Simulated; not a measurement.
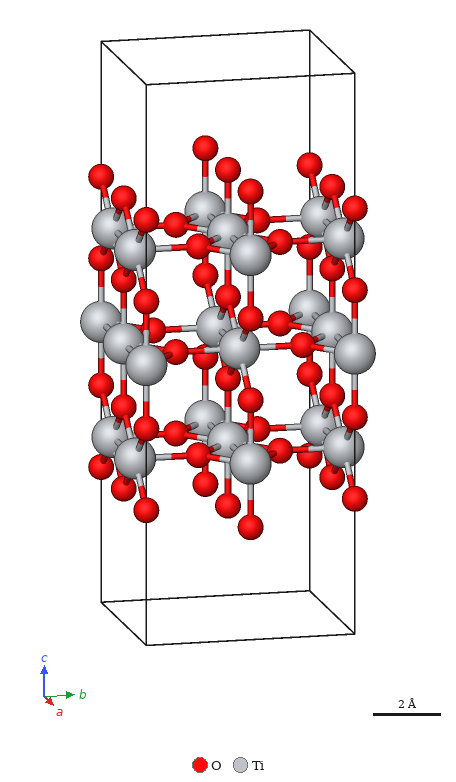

Fig. 1: The input geometry (ball-and-stick view of the 2 × 1 repeat of the cell, with the vacuum cut short, seen slightly off an axis). An atom can appear more than once, as a periodic image. Near neighbours in the periodic cell (some may lie outside the picture): O has 1 Ti at 1.98 Å; O has 2 Ti at 1.94 Å; Ti has 6 O at 1.94 to 1.98 Å and 2 Ti at 2.94 Å; O has 3 Ti at 1.94 to 1.98 Å.

## Run report: Ti3O7, single-point calculation (part 1 of 2)

System: Ti3O7 (slab, 20 atoms in the cell).
Method: DFT PBEsol, scalar-relativistic, plane waves, PAW, no spin polarisation.

The structure derives from an entry of the Crystallography Open Database. It belongs to a series of runs on one base structure; here: (1 1 0) slab cut from the bulk. Figures and captions count atoms from 1; the log counts them from 0 in places.

Input file:
```yaml
crystal:
  lattice:
    - [2.9389940179, 0.0, 0.0]
    - [0.0, 6.4930046412, 0.0]
    - [0.0, 0.0, 25.4464489946]
  atoms:
    - { symbol: O, position: [0.0, 0.5, 0.2947366056] }
    - { symbol: O, position: [0.0, 0.0, 0.3225181649] }
    - { symbol: Ti, position: [0.0, 0.5, 0.3724182568] }
    - { symbol: Ti, position: [0.5, 0.0, 0.3724182568] }
    - { symbol: O, position: [0.5, 0.3044387438, 0.3724182568] }
    - { symbol: O, position: [0.5, 0.6955612562, 0.3724182568] }
    - { symbol: O, position: [0.0, 0.0, 0.4223183487] }
    - { symbol: O, position: [0.0, 0.5, 0.4500999081] }
    - { symbol: Ti, position: [0.0, 0.0, 0.5] }
    - { symbol: Ti, position: [0.5, 0.5, 0.5] }
    - { symbol: O, position: [0.5, 0.8044387438, 0.5] }
    - { symbol: O, position: [0.5, 0.1955612562, 0.5] }
    - { symbol: O, position: [0.0, 0.5, 0.5499000919] }
    - { symbol: O, position: [0.0, 0.0, 0.5776816513] }
    - { symbol: Ti, position: [0.0, 0.5, 0.6275817432] }
    - { symbol: Ti, position: [0.5, 0.0, 0.6275817432] }
    - { symbol: O, position: [0.5, 0.3044387438, 0.6275817432] }
    - { symbol: O, position: [0.5, 0.6955612562, 0.6275817432] }
    - { symbol: O, position: [0.0, 0.0, 0.6774818351] }
    - { symbol: O, position: [0.0, 0.5, 0.7052633944] }
basis:
  ecutwfc: 420
kpoints:
  mp_grid: { grid: [9, 4, 1] }
hamiltonian:
  xc: pbesol
scf:
  occupations: { method: gaussian, width: 0.05 }
output:
  forces: true
  stress: true
  eigenvalues: true
  write_density: true
  write_potential: true
  elf: true
  volumetric_format: npy
efield:
  axis: 3
  dipole_correction: true
  ramp_width: 0.04
```

Run on 2 threads of Intel Xeon (Sapphire Rapids), 32 GiB of memory available, shared host.

Launched with:
```bash
dft run input.yaml --threads 2 --pin off --max-ram 5120MiB --backend cpu --events-out ev --progress --plain --runs-dir out
```

Log:
```
Engine: dft, x86_64-unknown-linux-gnu
Pseudopotentials: kind: paw
Pseudopotential: O, paw, valence charge 6, recommended cutoff 420 eV (normal), O.paw
Pseudopotential: Ti, paw, valence charge 12, recommended cutoff 420 eV (normal), Ti.paw
Functional definition: PBEsol
  exchange = pbesol_x
  correlation = pbesol_c
Crystal: 20 atoms, lattice volume = 485.592 Å³
Basis set: ecut = 420 eV, 9425 PW (Γ), exchange–correlation on 40×90×360 points (8 copies of the dense FFT grid, shifted against one another)
Bands: 98, of which v1, the nominal top of the filled ones, is band 78 counted from 1 (77 counted from 0)
Symmetry: 4 space group operations
k-points: 15 of 36
Non-local potential: O, projectors of the file, l = 0: 2, l = 1: 2, l = 2: 1
Non-local potential: Ti, projectors of the file, l = 0: 3, l = 1: 2, l = 2: 3, l = 3: 1
PAW form: soft (Blöchl's): semilocal exchange-correlation on the pseudo side does not see the compensation charge
PAW frozen core: O, regenerated for the run's functional, and the local potential with it (the file was generated under x = pbe(κ = 0.804, μ = 0.2195149727645171), c = pbe(β = 0.06672455060314922))
PAW frozen core: Ti, regenerated for the run's functional, and the local potential with it (the file was generated under x = pbe(κ = 0.804, μ = 0.2195149727645171), c = pbe(β = 0.06672455060314922))
PAW one-centre angular grid: O, 110 points (default); XC on 64 Gauss nodes
PAW one-centre angular grid: Ti, 590 points (default); XC on 64 Gauss nodes
Initial density: superposition of atomic densities (neutral atoms: chi_scale 0, normalization atom), corrected by the library's trained network
Initial wavefunctions: pseudopotential atomic-orbital guess
Functional: x = pbesol(κ = 0.804, μ = 0.12345679012345678), c = pbesol(β = 0.046)
SCF iter   1: F=—  HF=-22707.345341 eV  |F-HF|=—  |Δ(HF+E_count)|=         —  Δρ=1.87e-2  dr2=2.20e0  ethr=1.77e-3  p=0.000 e·Å  D=1.59e-13 V/Å  ΔV_dip=-0.00 eV  dr2_dipole=3.30e-6  V_vac-E_F(+/−)=9.39/9.39 eV  ⟨swp⟩=6.1  Hψ=6020  notcnv=0  defer=87
efield: sawtooth ramp at fractional position 0.9800 (placed from the atoms, in the widest stretch of the axis that holds none; the zero of the levels goes with the place), width 0.0400; the density the first Hamiltonian is built on has a dipole p = 0.000 e·Å; the dipole correction subtracts the counter field D = 1.59e-13 V/Å, which shifts the + side's vacuum level by -0.00 eV against the − side's; the planar-averaged density in the ramp window peaks in size at 2.3e-5 e/Å³
preconditioner: auto → LDOS  [metal: Δε(μ)=0.011 eV  Ē_g=9.043 eV  σ=0.050 eV  W_gap=0.12  n_scr=80 (ndim 8)  ℏωp=17.5 eV  f_vac=0.545  D(μ)=16.72/eV (n_scr^D=134)  β→1.0]
SCF iter   2: F=—  HF=-22707.516271 eV  |F-HF|=—  |Δ(HF+E_count)|=   1.71e-1  Δρ=2.30e-2  dr2=2.63e0  ethr=1.41e-3  p=0.000 e·Å  D=1.78e-6 V/Å  ΔV_dip=-0.00 eV  dr2_dipole=3.68e-5  V_vac-E_F(+/−)=9.43/9.43 eV  ⟨swp⟩=2.7  Hψ=2621  notcnv=0  defer=181
SCF iter   3: F=—  HF=-22707.110207 eV  |F-HF|=—  |Δ(HF+E_count)|=   4.06e-1  Δρ=8.59e-3  dr2=3.66e-1  ethr=1.41e-3  p=0.000 e·Å  D=1.78e-6 V/Å  ΔV_dip=-0.00 eV  dr2_dipole=1.80e-5  V_vac-E_F(+/−)=9.44/9.44 eV  ⟨swp⟩=2.8  Hψ=2138  notcnv=0  defer=180
SCF iter   4: F=—  HF=-22707.074627 eV  |F-HF|=—  |Δ(HF+E_count)|=   3.56e-2  Δρ=2.63e-3  dr2=4.42e-2  ethr=2.34e-4  p=0.000 e·Å  D=5.68e-6 V/Å  ΔV_dip=-0.00 eV  dr2_dipole=3.30e-6  V_vac-E_F(+/−)=9.47/9.47 eV  ⟨swp⟩=3.0  Hψ=2352  notcnv=0  defer=180
SCF iter   5: F=—  HF=-22707.078660 eV  |F-HF|=—  |Δ(HF+E_count)|=   4.03e-3  Δρ=2.56e-3  dr2=4.38e-2  ethr=2.83e-5  p=-0.000 e·Å  D=-3.09e-6 V/Å  ΔV_dip=0.00 eV  dr2_dipole=2.95e-5  V_vac-E_F(+/−)=9.49/9.49 eV  ⟨swp⟩=3.2  Hψ=2534  notcnv=0  defer=180
SCF iter   6: F=—  HF=-22707.075498 eV  |F-HF|=—  |Δ(HF+E_count)|=   3.16e-3  Δρ=1.64e-3  dr2=2.23e-2  ethr=2.81e-5  p=-0.000 e·Å  D=-1.35e-6 V/Å  ΔV_dip=0.00 eV  dr2_dipole=3.00e-6  V_vac-E_F(+/−)=9.50/9.50 eV  ⟨swp⟩=1.9  Hψ=1851  notcnv=0  defer=177
SCF iter   7: F=—  HF=-22707.075069 eV  |F-HF|=—  |Δ(HF+E_count)|=   4.29e-4  Δρ=1.24e-3  dr2=8.56e-3  ethr=1.43e-5  p=0.000 e·Å  D=6.11e-7 V/Å  ΔV_dip=-0.00 eV  dr2_dipole=2.00e-6  V_vac-E_F(+/−)=9.51/9.51 eV  ⟨swp⟩=1.7  Hψ=1468  notcnv=0  defer=177
SCF iter   8: F=—  HF=-22707.074312 eV  |F-HF|=—  |Δ(HF+E_count)|=   7.57e-4  Δρ=6.03e-4  dr2=3.00e-3  ethr=5.49e-6  p=-0.000 e·Å  D=-2.76e-6 V/Å  ΔV_dip=0.00 eV  dr2_dipole=2.49e-6  V_vac-E_F(+/−)=9.53/9.53 eV  ⟨swp⟩=2.0  Hψ=1856  notcnv=0  defer=177
SCF iter   9: F=—  HF=-22707.074414 eV  |F-HF|=—  |Δ(HF+E_count)|=   1.02e-4  Δρ=2.32e-4  dr2=3.13e-4  ethr=1.92e-6  p=-0.000 e·Å  D=-1.05e-6 V/Å  ΔV_dip=0.00 eV  dr2_dipole=9.72e-8  V_vac-E_F(+/−)=9.53/9.53 eV  ⟨swp⟩=1.7  Hψ=1547  notcnv=0  defer=177
SCF iter  10: F=—  HF=-22707.074705 eV  |F-HF|=—  |Δ(HF+E_count)|=   2.91e-4  Δρ=1.01e-4  dr2=7.14e-5  ethr=2.01e-7  p=-0.000 e·Å  D=-6.20e-7 V/Å  ΔV_dip=0.00 eV  dr2_dipole=2.73e-7  V_vac-E_F(+/−)=9.52/9.52 eV  ⟨swp⟩=2.1  Hψ=1927  notcnv=0  defer=177
SCF iter  11: F=—  HF=-22707.073948 eV  |F-HF|=—  |Δ(HF+E_count)|=   7.57e-4  Δρ=7.13e-5  dr2=3.18e-5  ethr=4.58e-8  p=-0.000 e·Å  D=-1.87e-7 V/Å  ΔV_dip=0.00 eV  dr2_dipole=2.70e-9  V_vac-E_F(+/−)=9.52/9.52 eV  ⟨swp⟩=2.3  Hψ=2186  notcnv=0  defer=178
SCF iter  12: F=—  HF=-22707.073952 eV  |F-HF|=—  |Δ(HF+E_count)|=   4.14e-6  Δρ=3.35e-5  dr2=6.83e-6  ethr=2.04e-8  p=0.000 e·Å  D=1.12e-8 V/Å  ΔV_dip=-0.00 eV  dr2_dipole=3.43e-8  V_vac-E_F(+/−)=9.52/9.52 eV  ⟨swp⟩=2.0  Hψ=1827  notcnv=0  defer=178
SCF iter  13: F=—  HF=-22707.073954 eV  |F-HF|=—  |Δ(HF+E_count)|=   1.98e-6  Δρ=1.73e-5  dr2=2.16e-6  ethr=4.38e-9  p=-0.000 e·Å  D=-1.19e-7 V/Å  ΔV_dip=0.00 eV  dr2_dipole=1.15e-8  V_vac-E_F(+/−)=9.52/9.52 eV  ⟨swp⟩=2.1  Hψ=1908  notcnv=0  defer=178
SCF iter  14: F=—  HF=-22707.073955 eV  |F-HF|=—  |Δ(HF+E_count)|=   1.01e-6  Δρ=7.53e-6  dr2=4.39e-7  ethr=1.38e-9  p=-0.000 e·Å  D=-5.01e-8 V/Å  ΔV_dip=0.00 eV  dr2_dipole=3.50e-10  V_vac-E_F(+/−)=9.52/9.52 eV  ⟨swp⟩=2.0  Hψ=1802  notcnv=0  defer=178
SCF iter  15: F=—  HF=-22707.073955 eV  |F-HF|=—  |Δ(HF+E_count)|=   3.44e-7  Δρ=3.83e-6  dr2=1.02e-7  ethr=2.81e-10  p=-0.000 e·Å  D=-3.99e-8 V/Å  ΔV_dip=0.00 eV  dr2_dipole=9.57e-13  V_vac-E_F(+/−)=9.52/9.52 eV  ⟨swp⟩=2.0  Hψ=1802  notcnv=0  defer=178
SCF iter  16: F=-22707.073955 eV  HF=-22707.073955 eV  |F-HF|=1.22e-7  |Δ(HF+E_count)|=   1.34e-7  Δρ=1.88e-6  dr2=2.20e-8  ethr=6.41e-11  p=-0.000 e·Å  D=-5.17e-8 V/Å  ΔV_dip=0.00 eV  dr2_dipole=2.54e-10  V_vac-E_F(+/−)=9.52/9.52 eV  ⟨swp⟩=17.8  Hψ=11391  notcnv=0
SCF 1 converged in 16 iterations: F = -22707.073955 eV  dr2 = 2.20e-8
  greatest PAW one-centre occupation: 0.999 electrons in one spin orbital (limit 2), on the Ti atom at site 8 (counted from 0), in its partial waves of l = 0
```

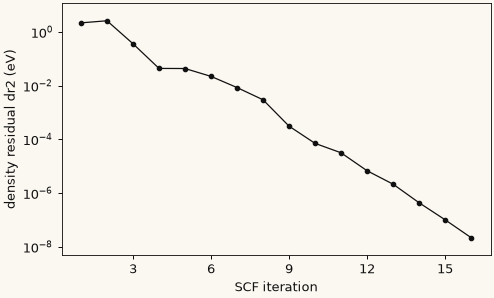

Fig. 2: Convergence of the self-consistent field: density residual dr2 against the SCF iteration. The residual falls almost steadily, with no more than small rises.

```
WARN: The output density's exchange-correlation potential varies sharply where the density is thin. Do not read a vacuum level from v_tot or v_xc, or from such a field of the output density. On a cell that repeats whose density bears no net charge and no dipole along the vacuum's axis use v_es (v_loc + v_h of the components); under efield.dipole_correction with no amplitude use v_es + v_field, which holds any external_charges[].barrier, or the levels of the report's work_function block, which leave it out; under a non-zero efield.amplitude the vacuum is tilted and has no level; on a cell that repeats and bears such a dipole with no correction it is tilted too, and efield.dipole_correction with no amplitude gives each side of its ramp a level where efield: is served; in a cell that repeats whose density bears a net charge (total_charge, or a fill off its count) it is curved and has none; of a slab under crystal.periodic whose density bears no net charge use v_es, which has a level on each side, short of where the two are joined; of another it falls or rises all the way out and has none; of a slab beside external_charges read slab_vacuum_level instead, which it has where they leave it neutral. The grid or the basis barely resolves most such structure, and the values can differ between equally converged runs; as a rule a tighter scf.convergence.dr2_threshold does not remove it. Where the density itself ripples (under the LDA too) a higher basis.ecutwfc lessens it. The files hold the spikes' plane waves up to the density's cutoff. Files: v_tot_of_output_density and the like, and their columns of v_z.tsv (output.write_potential); v_xc_of_output_density and the like, and their columns of v_comp_z.tsv (output.write_potential_components). Measured: with its Gaussian average of σ = 0.25 Å subtracted twice, the exchange-correlation potential is over 0.1 eV at 265 of the grid points where the equally averaged density (valence and model cores) is under 1e-3 e/Å³, and 0.230 eV at the most among them, at an averaged density of 8.8e-4 e/Å³. The input density's (outcome.potential() and, of a run that writes arrays, v_tot and v_xc) is over 0.1 eV, so measured, at 529 points of its own thin density, 0.229 eV at the most. See output.write_potential in the manual, Limitations
SCF converged after 16 iterations
Free energy (F): -22707.073955 eV
Harris-Foulkes:  -22707.073955 eV  (|F-HF|=1.22e-7)
Internal energy: -22707.048591 eV  (E = F + TS)
E sigma→0 (E₀):  -22707.061273 eV
Entropy (-TS):   -0.025364 eV (-1.268 meV/atom)
Fermi energy:    -2.073334 eV
Dipole field:    D = 0.000014 V/Å  (p = 0.000037 e·Å, saw-weighted, corrected)
Work function:   Φ+ = 9.5213 eV   Φ− = 9.5217 eV
Levels:          The Fermi level and band energies are counted from a zero that moves with the ramp; work functions are not
--- Per-component energies (eV) ---
  E_band       = -2812.757704
  E_kinetic    = 4057.193154
  E_local      = -180311.935991  (includes V_loc(G=0)·N_el)
  E_nonlocal   = 700.666424
  E_hartree    = 88131.769723
  E_xc         = -1595.942486
  E_vxc        = -2032.046968  (∫ρ·V_xc dr)
  E_paw        = -8246.063331  (= ΣΔE_a)
  E_vpaw       = -1490.218298  (= ΣTr[D̂ρ^β])
  E_aug_tail   = 0.034500  (compensation charges beyond the density's cutoff)
  E_efield     = 0.000000  (sawtooth field / dipole correction)
  E_vefield    = 0.000000  (∫n·V_field dr)
  E_ewald      = 74555.899080
  E_core_change = 1.330337  (= ΣΔE_core)
  E_smearing   = -0.025364  (= −TS)
  E_closure    = -0.000000  (closes the sum)
  Σ components = -22707.073955   (vs F -22707.073955, Δ=0.00e0)
```

The PBEsol single point behind this (20 atoms in its input) needed 42 s of wall time on 2 threads of Intel Xeon Platinum 8488C (Sapphire Rapids). The machine was shared, and the program was a development build.
